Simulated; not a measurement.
# B (R-3m): V_B-H, q = +1, part 2 of 2

Wanted: the geometry of V_B-H at charge +1 in B (R-3m), and the states that it brings. We take a cell of 96 host atoms with 1 B taken out and 1 H put in.

Plane-wave PAW DFT, PBEsol; relaxation and single points of a defect supercell at fixed charge in a uniform background.

So far: The structure; Relaxation, PBEsol.

### 2. Relaxation, PBEsol (continued)

Level of this step: plane-wave PAW DFT, PBEsol; relaxation of all atoms of a defect supercell at fixed charge in a uniform background; PAW set soft_1.

Step by step:

| step | energy less that of the first step (eV) | largest force component (eV/Å) |
| --- | --- | --- |
| 1 | 0.0000 | 3.1208 |
| 2 | -2.4159 | 1.7245 |
| 3 | -3.4398 | 0.7509 |
| 4 | -3.5075 | 0.6163 |
| 5 | -3.6513 | 0.7347 |
| 6 | -3.7934 | 0.5597 |
| 7 | -3.9195 | 0.3327 |
| 8 | -3.9746 | 0.2933 |
| 9 | -3.9575 | 0.5121 |
| 10 | -3.9980 | 0.0458 |
| 11 | -3.9990 | 0.0143 |

Relaxation step 9 was tried and not accepted.

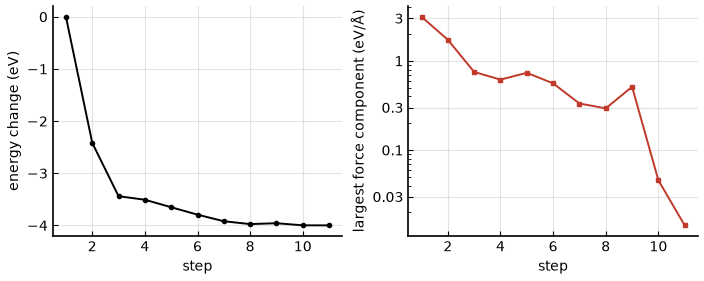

Energy and largest force along the relaxation.

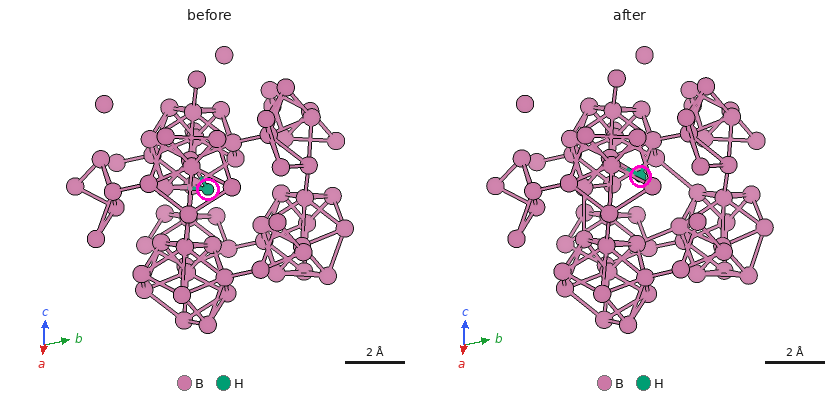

Before and after: the atoms that start within 5 Å of the centre. H96, which moves most, is ringed if it is among them. Bonds to atoms that aren't drawn are left out.

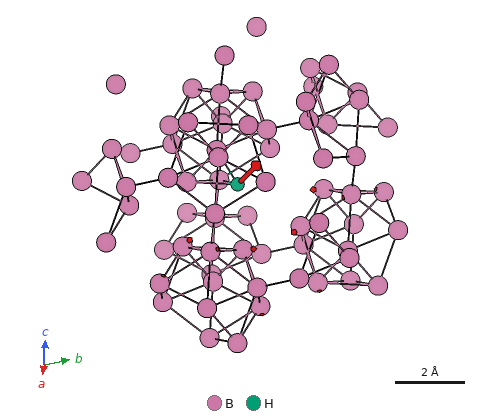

Displacements in the relaxation from the typed sites near the centre, exaggerated, the mean shift taken out; the longest in the cell stands for 0.90 Å. Bonds to atoms that aren't drawn are left out.

The atoms that moved most (Å, from the sites as typed, ahead of the random displacement, the mean shift of all atoms taken out):

| atom | dx | dy | dz | length |
| --- | --- | --- | --- | --- |
| H96 | -0.223 | -0.120 | 0.864 | 0.901 |
| B36 | 0.133 | -0.044 | -0.002 | 0.140 |
| B79 | 0.128 | 0.045 | 0.016 | 0.137 |
| B60 | -0.128 | -0.044 | -0.001 | 0.136 |
| B80 | -0.123 | 0.045 | 0.016 | 0.132 |
| B9 | 0.048 | -0.037 | 0.005 | 0.061 |
| B30 | 0.059 | 0.000 | -0.009 | 0.060 |
| B7 | -0.044 | -0.038 | 0.005 | 0.058 |

The largest force component ends at 0.0143 eV/Å, within the tolerance of 0.02 eV/Å. The energy fell by 4.00 eV, counted from the randomly displaced start.

The atoms nearest to the centre after the run:

| atom | distance (Å) |
| --- | --- |
| H96 | 0.811 |
| B58 | 1.793 |
| B35 | 1.794 |
| B74 | 1.812 |
| B52 | 1.835 |
| B29 | 1.839 |
| B80 | 1.974 |
| B79 | 1.975 |

Neighbours of the added atoms: H96: B29 1.33, B52 1.33, B35 2.11 Å.

Among the atoms that came to bonding distance: B29–H96 1.33 Å (from 1.89); B52–H96 1.33 Å (from 1.67); B79–B80 1.74 Å (from 1.99).

### 3. Single point

The relaxed structure is kept and the sampling changed to a 2×2×2 shifted mesh. This run also reports how far each state near the gap is spread, and the spin density at the nuclei.

The sampling is now a 2×2×2 shifted mesh.

The input, qp1_M1.point/input.yaml:

```yaml
crystal:
  checkpoint: "../qp1_M1.relax.run"
  host: checkpoint
total_charge: 1
basis:
  ecutwfc: 420
  xc_grid: 2
hamiltonian:
  xc: pbesol
  pseudopotentials: { kind: paw, paw: { folder: soft_1 }, xc_functional: pbe }
kpoints:
  mp_grid: { grid: [2, 2, 2], shift: [0.5, 0.5, 0.5] }
magnetization:
  spin_polarized: true
  initial_magnetization: 1
  spin_locking: { lock_magnetization: hard }
scf:
  occupations: { method: fermi_dirac, width: 0.01 }
  max_iter: 80
output:
  forces: true
  eigenvalues: true
  charged_corrections:
    epsilon: [10.4, 10.4, 7.74]
    static_epsilon: [10.58, 10.58, 7.78]
    defect_position: [0.610794, 0.610794, 0.314904]
  eigenstates: { localisation: true }
  populations: true
  efg: {}
checkpoint:
  read: "../qp1_M1.relax.run"
  write: "../qp1_M1.point.run"
  compress: false
  write_wavefunctions: false
  write_every: 100000
```

Command:

```sh
$ dft run input.yaml --threads 4 --pin off --max-ram 7536MiB --backend cpu --events-out ev --progress --plain --runs-dir out
```

Numbers of over 12 decimals in the logs are rounded to 6 here.

The program printed:

```text
Error: inconsistent input (output.charged_corrections.static_epsilon): in a host of one element the moves of its sublattices along the charge's field cancel in the sum by which one of two constants is taken: a run that moves no atom types one constant, with [...]
```

It took 0.19 s on 4 threads of Arm Neoverse V1, shared host; peak memory 0.081 GiB.

The program refused the input before any cycle.

The program's message: “Error: inconsistent input (output.charged_corrections.static_epsilon): in a host of one element the moves of its sublattices along the charge's field cancel in the sum by which one of two constants is …”

### 4. Results

```
charge                                                                 : +1
total moment                                                           : 1.00 μB, locked in the input
energy gained in the first finished relaxation of this state as set up : 4.00 eV, from the start as set up
largest displacement from the places given at the start                : 0.90 Å
atoms nearest to the centre                                            : H 0.81, B 1.79, B 1.79, B 1.81, B 1.84, B 1.84 Å
```

At charge +1 the cell relaxes by 4.00 eV from its start (a figure that depends in part on that start) in its first finished relaxation; after the last one (PBEsol) atoms stand up to 0.90 Å from the places given at the start. The energy fell by 3.999 eV from the randomly displaced start; against the sites as typed, H96 ends farthest off, by 0.90 Å, once the mean shift is taken out. The character of the states at the filling edge was not obtained, because no run with that analysis finished for this charge. Keep in mind: one k-point off the zone centre stands for the whole zone; PBEsol makes the gap too small and tends to spread out bound carriers.

[Logs are printed without paths, hosts, clocks, repeated set-up lines and the standing remarks that a program may print on its own settings, such as how far it seeks lower states.]

[Hosts, paths, dates, database ids (printed as entryN), source tags and the programs' standing remarks are cut or masked in the printed files.]

[A defect's name tells the site on which it was built; relaxed atoms can leave that site.]

[For some hosts the program warned that the k-mesh of the response run may be too coarse for force constants and the static dielectric constant; such warnings are not shown here.]
